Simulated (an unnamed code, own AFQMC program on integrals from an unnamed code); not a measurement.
# BNH2 (singlet): quantum Monte Carlo beside coupled cluster at scale of all distances = 2.384, cc-pVDZ

Aim: compute BNH2 (singlet) with auxiliary-field quantum Monte Carlo on the same integrals as coupled cluster, and set the energies side by side.

Computed with the unnamed code, Gaussian basis, and an in-house AFQMC program on its integrals; all values are calculated. Level: cc-pVDZ, frozen cores.

The runs, in order: PBE (unrestricted); r2SCAN (unrestricted); PBE0 (unrestricted); B3LYP (unrestricted); wB97M-V (unrestricted); B2PLYP (unrestricted); CCSD(T) on RHF; Phaseless AFQMC, single-determinant trial on RHF; UHF; CCSD(T) on UHF; CCSDT(Q) on UHF; Phaseless AFQMC, CISD trial on UHF; Phaseless AFQMC, single-determinant trial on UHF.

7 further runs of the same task are left out: 1 for a known fault of the program, 6 that didn't finish.

## Step 1: The system

The geometry derives from a PBE0/def2-TZVP stationary point (not a proven minimum). All distances are scaled together.

4 atoms, charge 0, spin multiplicity 1.

Atoms are counted from 1 here; the program's logs count them from 0.

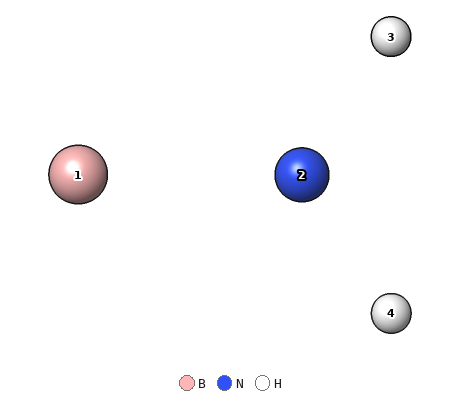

The structure; boron pink, nitrogen blue, hydrogen white; atoms are numbered from 1 in the order of the file.

## Step 2: PBE (unrestricted)

Input file in.yaml:

```yaml
crystal:
  periodic: [false, false, false]
  atoms:
    - {symbol: B, position_ang: [0.000000, 0.000000, 2.050197]}
    - {symbol: N, position_ang: [0.000000, 0.000000, -1.219423]}
    - {symbol: H, position_ang: [0.000000, 2.028484, -2.522265]}
    - {symbol: H, position_ang: [0.000000, -2.028484, -2.522265]}
basis:
  gaussian: {orbitals: cc-pVDZ}
magnetization: {spin_polarized: true, initial_magnetization: 0}
hamiltonian: {xc: {name: PBE}}
output: {orbitals: {seedname: orbitals}}
```

Run with:

```
$ dft run in.yaml --threads 1 --pin off --events-out ev --progress --plain --max-ram 1382MiB
```

Log:

```text
Functional definition: PBE
  name "PBE"
  cite "Perdew, Burke & Ernzerhof, Phys. Rev. Lett. 77, 3865 (1996) doi:10.1103/PhysRevLett.77.3865"
  parent pbe
  parameter kappa = 0.804
  parameter beta = 0.06672455060314922
  exchange = pbe_x(kappa = kappa, mu = beta*pi^2/3)
  correlation = pbe_c(beta = beta)
468 factors; their error is unknown
mean field evaluation 1: about -2153.1500 eV, gradient 6.4e1 eV
mean field evaluation 2: about -1860.4087 eV, gradient 9.7e1 eV
mean field evaluation 4: about -1927.5779 eV, gradient 1.1e2 eV
mean field evaluation 8: about -2178.4551 eV, gradient 9.7e-1 eV
mean field evaluation 16: about -2178.6760 eV, gradient 1.3e0 eV
mean field evaluation 32: about -2180.8771 eV, gradient 2.0e-1 eV
mean field evaluation 64: about -2179.9156 eV, gradient 5.7e-2 eV
mean field evaluation 96: about -2176.2146 eV, gradient 8.8e0 eV
mean field evaluation 128: about -2180.8810 eV, gradient 1.2e-1 eV
mean field evaluation 160: about -2179.5669 eV, gradient 3.2e-1 eV
mean field evaluation 192: about -2179.3936 eV, gradient 5.5e0 eV
mean field evaluation 224: about -2180.7115 eV, gradient 6.5e-2 eV
mean field -2180.88157268 eV, -80.1459195413 hartree, gradient 3.9e-6 eV, S^2 2.478757; 18 other end points of the search recorded, 0 dependent functions left out
reference -2180.88161887 eV, -80.1459212390 hartree; 7, 7 occupied and 31, 31 virtual orbitals, 468 factors
Total energy: -2180.88161887 eV, -80.1459212390 hartree
```

Wall time 9 s (1 thread of Arm Neoverse V2, shared host).

From the report: ⟨S²⟩ of the determinant 2.479 (pure singlet: 0.00). The determinant is far from a pure spin state, so its energy mixes those of several spin states (harmless only where they are near-degenerate, as at dissociation).

## Step 3: r2SCAN (unrestricted)

in.yaml: that of step 2 with these lines changed.

```diff
@@ -10,3 +10,2 @@
 magnetization: {spin_polarized: true, initial_magnetization: 0}
-hamiltonian: {xc: {name: PBE}}
-output: {orbitals: {seedname: orbitals}}
+hamiltonian: {xc: {name: r2SCAN}}
```

The command is unchanged.

Log, cut to the lines that bear on the results:

```text
Functional definition: r2SCAN
  name "r2SCAN"
  cite "Furness, Kaplan, Ning, Perdew & Sun, J. Phys. Chem. Lett. 11, 8208 (2020) doi:10.1021/acs.jpclett.0c02405"
  cite "Furness, Kaplan, Ning, Perdew & Sun, J. Phys. Chem. Lett. 11, 9248 (2020) doi:10.1021/acs.jpclett.0c03077"
  parent r2scan
[...]
468 factors; their error is unknown
[...]
mean field -2182.90887888 eV, -80.2204216699 hartree, gradient 1.2e-6 eV, S^2 2.619789; 18 other end points of the search recorded, 0 dependent functions left out
reference -2182.90889342 eV, -80.2204222045 hartree; 7, 7 occupied and 31, 31 virtual orbitals, 468 factors
Total energy: -2182.90889342 eV, -80.2204222045 hartree
```

Run time: 18 s. Hardware: 1 thread of Arm Neoverse V2, shared host.

From the report: ⟨S²⟩ of the determinant 2.620 (pure singlet: 0.00). The determinant is far from a pure spin state, so its energy mixes those of several spin states (harmless only where they are near-degenerate, as at dissociation).

## Step 4: PBE0 (unrestricted)

in.yaml: that of step 3 with these lines changed.

```diff
@@ -10,2 +10,3 @@
 magnetization: {spin_polarized: true, initial_magnetization: 0}
-hamiltonian: {xc: {name: r2SCAN}}
+hamiltonian: {xc: {name: PBE0}}
+output: {orbitals: {seedname: orbitals}}
```

The command is unchanged.

Log, cut to the lines that bear on the results:

```text
Functional definition: PBE0
  name "PBE0"
  cite "Adamo & Barone, J. Chem. Phys. 110, 6158 (1999) doi:10.1063/1.478522"
  cite "Perdew, Burke & Ernzerhof, Phys. Rev. Lett. 77, 3865 (1996) doi:10.1103/PhysRevLett.77.3865"
  parent pbe
[...]
359 factors; integrals over basis functions are off by at most 6.6e-4 eV
[...]
mean field -2181.31402648 eV, -80.1618119254 hartree, gradient 8.7e-7 eV, S^2 2.717903; 12 other end points of the search recorded, 0 dependent functions left out
reference -2181.31406168 eV, -80.1618132191 hartree; 7, 7 occupied and 31, 31 virtual orbitals, 359 factors
Total energy: -2181.31406168 eV, -80.1618132191 hartree
```

It took 7.5 s on 1 thread of Arm Neoverse V2, shared host.

From the report: ⟨S²⟩ of the determinant 2.718 (pure singlet: 0.00). The determinant is far from a pure spin state, so its energy mixes those of several spin states (harmless only where they are near-degenerate, as at dissociation).

## Step 5: B3LYP (unrestricted)

in.yaml: that of step 4 with these lines changed.

```diff
@@ -10,3 +10,2 @@
 magnetization: {spin_polarized: true, initial_magnetization: 0}
-hamiltonian: {xc: {name: PBE0}}
-output: {orbitals: {seedname: orbitals}}
+hamiltonian: {xc: {name: B3LYP}}
```

The command is unchanged.

Log, cut to the lines that bear on the results:

```text
Functional definition: B3LYP
  name "B3LYP"
  cite "Stephens, Devlin, Chabalowski & Frisch, J. Phys. Chem. 98, 11623 (1994) doi:10.1021/j100096a001"
  cite "Becke, Phys. Rev. A 38, 3098 (1988) doi:10.1103/PhysRevA.38.3098"
  cite "Lee, Yang & Parr, Phys. Rev. B 37, 785 (1988) doi:10.1103/PhysRevB.37.785"
  cite "Vosko, Wilk & Nusair, Can. J. Phys. 58, 1200 (1980) doi:10.1139/p80-159"
[...]
359 factors; integrals over basis functions are off by at most 6.6e-4 eV
[...]
mean field -2184.32741071 eV, -80.2725517533 hartree, gradient 8.4e-7 eV, S^2 2.622884; 12 other end points of the search recorded, 0 dependent functions left out
reference -2184.32769769 eV, -80.2725622998 hartree; 7, 7 occupied and 31, 31 virtual orbitals, 359 factors
Total energy: -2184.32769769 eV, -80.2725622998 hartree
```

Run time: 5.5 s. Hardware: 1 thread of Arm Neoverse V2, shared host.

From the report: ⟨S²⟩ of the determinant 2.623 (pure singlet: 0.00). The determinant is far from a pure spin state, so its energy mixes those of several spin states (harmless only where they are near-degenerate, as at dissociation).

## Step 6: wB97M-V (unrestricted)

in.yaml: that of step 5 with these lines changed.

```diff
@@ -10,2 +10,3 @@
 magnetization: {spin_polarized: true, initial_magnetization: 0}
-hamiltonian: {xc: {name: B3LYP}}
+hamiltonian: {xc: {name: wB97M-V}}
+output: {orbitals: {seedname: orbitals}}
```

The command is unchanged.

Log, cut to the lines that bear on the results:

```text
Functional definition: wB97M-V
  name "wB97M-V"
  cite "Mardirossian & Head-Gordon, J. Chem. Phys. 144, 214110 (2016) doi:10.1063/1.4952647"
  cite "Becke, J. Chem. Phys. 107, 8554 (1997) doi:10.1063/1.475007"
  cite "Vydrov & Van Voorhis, J. Chem. Phys. 133, 244103 (2010) doi:10.1063/1.3521275"
  # Of w^i u^j: cxij and so on, Table III.
[...]
  gx(w, u) = 1 - cx + cx01*u + cx10*w
  gss(w, u) = css00 + css04*u^4 + css10*w + css20*w^2 + css43*w^4*u^3
  gos(w, u) = cos00 + cos10*w + (cos20 + cos21*u)*w^2 + (cos60 + cos61*u)*w^6
[...]
      + integral(e_c_pw_mod_opposite_spin*gos(b97_w_opposite, b97_u_opposite)) + vv10(b, c)
359 factors; integrals over basis functions are off by at most 6.6e-4 eV
116 factors; integrals over basis functions are off by at most 4.3e-5 eV
[...]
mean field -2182.90687510 eV, -80.2203480324 hartree, gradient 2.0e-6 eV, S^2 2.722573; 5 other end points of the search recorded, 0 dependent functions left out
reference -2182.90691652 eV, -80.2203495545 hartree; 7, 7 occupied and 31, 31 virtual orbitals, 359 factors
Total energy: -2182.90691652 eV, -80.2203495545 hartree
```

Run time: 17 s. Hardware: 1 thread of Arm Neoverse V2, shared host.

From the report: ⟨S²⟩ of the determinant 2.723 (pure singlet: 0.00). The determinant is far from a pure spin state, so its energy mixes those of several spin states (harmless only where they are near-degenerate, as at dissociation).

## Step 7: B2PLYP (unrestricted)

in.yaml: that of step 6 with these lines changed.

```diff
@@ -10,3 +10,3 @@
 magnetization: {spin_polarized: true, initial_magnetization: 0}
-hamiltonian: {xc: {name: wB97M-V}}
-output: {orbitals: {seedname: orbitals}}
+hamiltonian: {xc: {name: B2PLYP}}
+correlation: {electrons: outside_noble_gas}
```

Launched as before.

Log, cut to the lines that bear on the results:

```text
Functional definition: B2PLYP
  name "B2PLYP"
  cite "Grimme, J. Chem. Phys. 124, 034108 (2006) doi:10.1063/1.2148954"
  cite "Becke, Phys. Rev. A 38, 3098 (1988) doi:10.1103/PhysRevA.38.3098"
  cite "Lee, Yang & Parr, Phys. Rev. B 37, 785 (1988) doi:10.1103/PhysRevB.37.785"
[...]
359 factors; integrals over basis functions are off by at most 6.6e-4 eV
[...]
mean field -2180.96569502 eV, -80.1490109805 hartree, gradient 2.7e-6 eV, S^2 2.821136; 9 other end points of the search recorded, 0 dependent functions left out
2 core orbitals not correlated: weight in the atoms' cores, before any rotation towards them, 1.000 or more for the frozen orbitals, at most 0.000 for the correlated occupied ones
reference -2180.96587740 eV, -80.1490176827 hartree; 5, 5 occupied and 31, 31 virtual orbitals, 359 factors
second order -3.83119854 eV of doubles, -0.00000000 eV of singles
Total energy: -2182.00030101 eV, -80.1870320491 hartree
```

Run time: 8.5 s. Hardware: 1 thread of Arm Neoverse V2, shared host.

From the report: ⟨S²⟩ of the determinant 2.821 (pure singlet: 0.00). The determinant is far from a pure spin state, so its energy mixes those of several spin states (harmless only where they are near-degenerate, as at dissociation).

## Step 8: CCSD(T) on RHF

in.yaml: that of step 7 with these lines changed.

```diff
@@ -9,4 +9,3 @@
   gaussian: {orbitals: cc-pVDZ}
-magnetization: {spin_polarized: true, initial_magnetization: 0}
-hamiltonian: {xc: {name: B2PLYP}}
-correlation: {electrons: outside_noble_gas}
+magnetization: {spin_polarized: false}
+correlation: {method: ccsd_t, electrons: outside_noble_gas, hamiltonian_folder: ham}
```

Launched as before.

Log, cut to the lines that bear on the results:

```text
Functional definition: HF
  name "HF"
  cite "Fock, Z. Phys. 61, 126 (1930) doi:10.1007/BF01340294"
  parent pbe
[...]
359 factors; integrals over basis functions are off by at most 6.6e-4 eV
[...]
mean field -2164.24952854 eV, -79.5347031928 hartree, gradient 1.9e-6 eV, S^2 0.000000; 12 other end points of the search recorded, 0 dependent functions left out; unrestricted orbitals would lower it
[...]
determinant -2164.24952854 eV, -79.5347031928 hartree, with singles and doubles -2173.86946399 eV, -79.8882293001 hartree
determinant -2163.56327596 eV, -79.5094838756 hartree, with singles and doubles -2173.31576516 eV, -79.8678812435 hartree
determinant -2162.82020469 eV, -79.4821765100 hartree, with singles and doubles -2172.24907835 eV, -79.8286812262 hartree
determinant -2162.27385453 eV, -79.4620985120 hartree, with singles and doubles -2172.40517417 eV, -79.8344176415 hartree
[...]
determinant -2164.24952854 eV, -79.5347031928 hartree, with singles and doubles -2174.78635824 eV, -79.9219245422 hartree
determinant -2161.46572732 eV, -79.4324003848 hartree, with singles and doubles -2175.17595173 eV, -79.9362418387 hartree
[...]
unrestricted determinant -2174.71128307 eV, -79.9191655804 hartree, S^2 2.9412
2 core orbitals not correlated: weight in the atoms' cores, before any rotation towards them, 1.000 or more for the frozen orbitals, at most 0.000 for the correlated occupied ones
reference -2161.46572732 eV, -79.4324003848 hartree; 5, 5 occupied and 31, 31 virtual orbitals, 359 factors
second order -10.94471222 eV of doubles, -0.00000000 eV of singles
cycle   1  -9.32109079 eV  change    -2.7e0 eV  update   2.9e-1
[...]
cycle  34  -13.71018031 eV  change    3.3e-6 eV  update   5.1e-7
perturbative correction -1.31465688 eV, -0.0483127491 hartree
WARN: the results are in doubt because among natural orbitals the method converges to other amplitudes
Total energy: -2176.49056451 eV, -79.9845529673 hartree
In doubt: among natural orbitals the method converges to other amplitudes
```

Run time: 3 s. Hardware: 1 thread of Arm Neoverse V2, shared host.

From the report: correlation -15.0248 eV; T1 0.079; largest double amplitude 0.63. Mind the lines of doubt at the end of the log.

This run also writes the integrals to the folder ham.

## Step 9: Phaseless AFQMC, single-determinant trial on RHF

It reads the integrals that the CCSD(T) run on this determinant wrote.

Run with:

```
$ afqmc ham --method phaseless --trial hf --walkers 120 --populations 1 --least-time 40 --time-step 0.005 --steps-per-block 20 --equilibration-blocks 160 --max-blocks 600 --target-error 0.00228 --factor-cut 1e-05 --seed 4227 --taylor-order 6
```

Log:

```text
orbitals 36  electrons 5 5  factors 210 of 359
reference energy -79.43240038 Eh
CCSD correlation -0.50383905 Eh in 38 cycles, weight of the determinant in the CISD state 0.3476
energy of the start -79.432400 Eh
 block  time / (1/Eh)  mean weight  energy / Eh
     1     0.100  0.9996  -79.482150
     2     0.200  1.0025  -79.522694
     3     0.300  1.0010  -79.554450
     4     0.400  1.0031  -79.570161
     5     0.500  1.0017  -79.601235
     6     0.600  1.0006  -79.620379
     7     0.700  1.0019  -79.631357
     8     0.800  0.9999  -79.644537
     9     0.900  1.0010  -79.682789
    10     1.000  1.0036  -79.688707
    20     2.000  0.9995  -79.709842
    39     3.900  0.9996  -79.750131
    58     5.800  0.9995  -79.743293
    77     7.700  1.0019  -79.996037
    96     9.600  1.0023  -79.826171
   115    11.500  1.0001  -79.899998
   134    13.400  1.0033  -79.958523
   153    15.300  0.9965  -79.797509
   172    17.200  0.9985  -79.776620
   191    19.100  0.9996  -79.815814
   210    21.000  0.9993  -79.786769
   229    22.900  1.0027  -79.818681
   248    24.800  0.9992  -79.890620
   267    26.700  0.9988  -79.838308
   286    28.600  0.9988  -79.761707
   305    30.500  0.9997  -79.829928
   324    32.400  0.9977  -79.735490
   343    34.300  1.0028  -79.908511
   362    36.200  1.0004  -79.759588
   381    38.100  1.0004  -79.742280
   400    40.000  0.9983  -79.793888
   419    41.900  0.9959  -79.712460
   438    43.800  0.9984  -79.783689
   457    45.700  0.9998  -79.838717
   476    47.600  0.9981  -79.825629
   495    49.500  0.9992  -79.725665
   514    51.400  0.9997  -79.789294
   533    53.300  1.0004  -79.756268
   552    55.200  1.0008  -79.758227
   571    57.100  1.0004  -79.745910
   590    59.000  0.9976  -79.765223
   609    60.900  1.0002  -79.790606
   628    62.800  0.9985  -79.737122
   647    64.700  0.9969  -79.825046
   666    66.600  1.0022  -79.786357
   685    68.500  0.9986  -79.790598
   704    70.400  1.0017  -79.792950
   723    72.300  1.0034  -79.780500
   742    74.200  0.9982  -79.771435
blocks merged  error / Eh  count
     1  0.002119  600
     2  0.002624  300
     4  0.003255  150
     8  0.004001  75
    16  0.004937  37
    32  0.005252  18
    64  0.006061  9
energy -79.796658 +/- 0.005252 Eh
```

Energy -2171.3777 ± 0.1429 eV. Caveats: constraint bias not in the error; error above the target; other amplitudes.

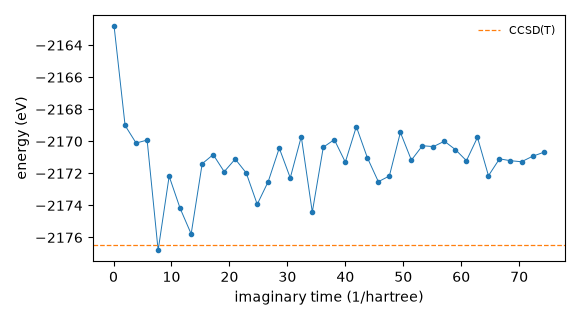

Block energies along the walk.

## Step 10: UHF

in.yaml: that of step 8 with these lines changed.

```diff
@@ -9,3 +9,4 @@
   gaussian: {orbitals: cc-pVDZ}
-magnetization: {spin_polarized: false}
-correlation: {method: ccsd_t, electrons: outside_noble_gas, hamiltonian_folder: ham}
+magnetization: {spin_polarized: true, initial_magnetization: 0}
+hamiltonian: {xc: hf}
+output: {orbitals: {seedname: orbitals}}
```

Run with:

```
$ dft run in.yaml --threads 1 --pin off --events-out ev --progress --plain --max-ram 1382MiB
```

Log, cut to the lines that bear on the results:

```text
Functional definition: HF
  name "HF"
  cite "Fock, Z. Phys. 61, 126 (1930) doi:10.1007/BF01340294"
  parent pbe
[...]
359 factors; integrals over basis functions are off by at most 6.6e-4 eV
[...]
mean field -2174.71131466 eV, -79.9191667414 hartree, gradient 9.8e-7 eV, S^2 2.941234; 12 other end points of the search recorded, 0 dependent functions left out
reference -2174.71131466 eV, -79.9191667414 hartree; 7, 7 occupied and 31, 31 virtual orbitals, 359 factors
Total energy: -2174.71131466 eV, -79.9191667414 hartree
```

Wall time 1.3 s (1 thread of Arm Neoverse V2, shared host).

From the report: ⟨S²⟩ of the determinant 2.941 (pure singlet: 0.00). The determinant is far from a pure spin state, so its energy mixes those of several spin states (harmless only where they are near-degenerate, as at dissociation).

## Step 11: CCSD(T) on UHF

in.yaml: that of step 10 with these lines changed.

```diff
@@ -10,3 +10,2 @@
 magnetization: {spin_polarized: true, initial_magnetization: 0}
-hamiltonian: {xc: hf}
-output: {orbitals: {seedname: orbitals}}
+correlation: {method: ccsd_t, electrons: outside_noble_gas, hamiltonian_folder: ham}
```

Launched as before.

Log, cut to the lines that bear on the results:

```text
Functional definition: HF
  name "HF"
  cite "Fock, Z. Phys. 61, 126 (1930) doi:10.1007/BF01340294"
  parent pbe
[...]
359 factors; integrals over basis functions are off by at most 6.6e-4 eV
[...]
mean field -2174.71131466 eV, -79.9191667414 hartree, gradient 1.6e-10 eV, S^2 2.941234; 32 other end points of the search recorded, 0 dependent functions left out
determinant -2174.71131466 eV, -79.9191667414 hartree, with singles and doubles -2178.77836959 eV, -80.0686282534 hartree
determinant -2174.71085468 eV, -79.9191498376 hartree, with singles and doubles -2178.77764267 eV, -80.0686015397 hartree
determinant -2174.69928938 eV, -79.9187248207 hartree, with singles and doubles -2178.78959254 eV, -80.0690406894 hartree
determinant -2173.12106913 eV, -79.8607262962 hartree, with singles and doubles -2177.68591236 eV, -80.0284811907 hartree
[...]
determinant -2164.24952854 eV, -79.5347031928 hartree, with singles and doubles -2173.86946397 eV, -79.8882292994 hartree
determinant -2174.71131466 eV, -79.9191667414 hartree, with singles and doubles -2178.79330649 eV, -80.0691771743 hartree
determinant -2174.71085468 eV, -79.9191498376 hartree, with singles and doubles -2178.79246149 eV, -80.0691461211 hartree
determinant -2174.69928938 eV, -79.9187248207 hartree, with singles and doubles -2178.80476848 eV, -80.0695983948 hartree
2 core orbitals not correlated: weight in the atoms' cores, before any rotation towards them, 1.000 or more for the frozen orbitals, at most 0.000 for the correlated occupied ones
reference -2174.69928938 eV, -79.9187248207 hartree; 5, 5 occupied and 31, 31 virtual orbitals, 359 factors
second order -3.01066832 eV of doubles, -0.00000000 eV of singles
cycle   1  -4.10548315 eV  change   -4.0e-6 eV  update   6.3e-6
perturbative correction -0.06045169 eV, -0.0022215585 hartree
Total energy: -2178.86522422 eV, -80.0718201020 hartree
```

Wall time 10 s (1 thread of Arm Neoverse V2, shared host).

From the report: ⟨S²⟩ of the determinant 2.919 (pure singlet: 0.00); correlation -4.1659 eV; T1 0.017; largest double amplitude 0.13. The determinant is far from a pure spin state, so its energy mixes those of several spin states (harmless only where they are near-degenerate, as at dissociation).

This run also writes the integrals to the folder ham.

(Part 1 of 2 ends here.)
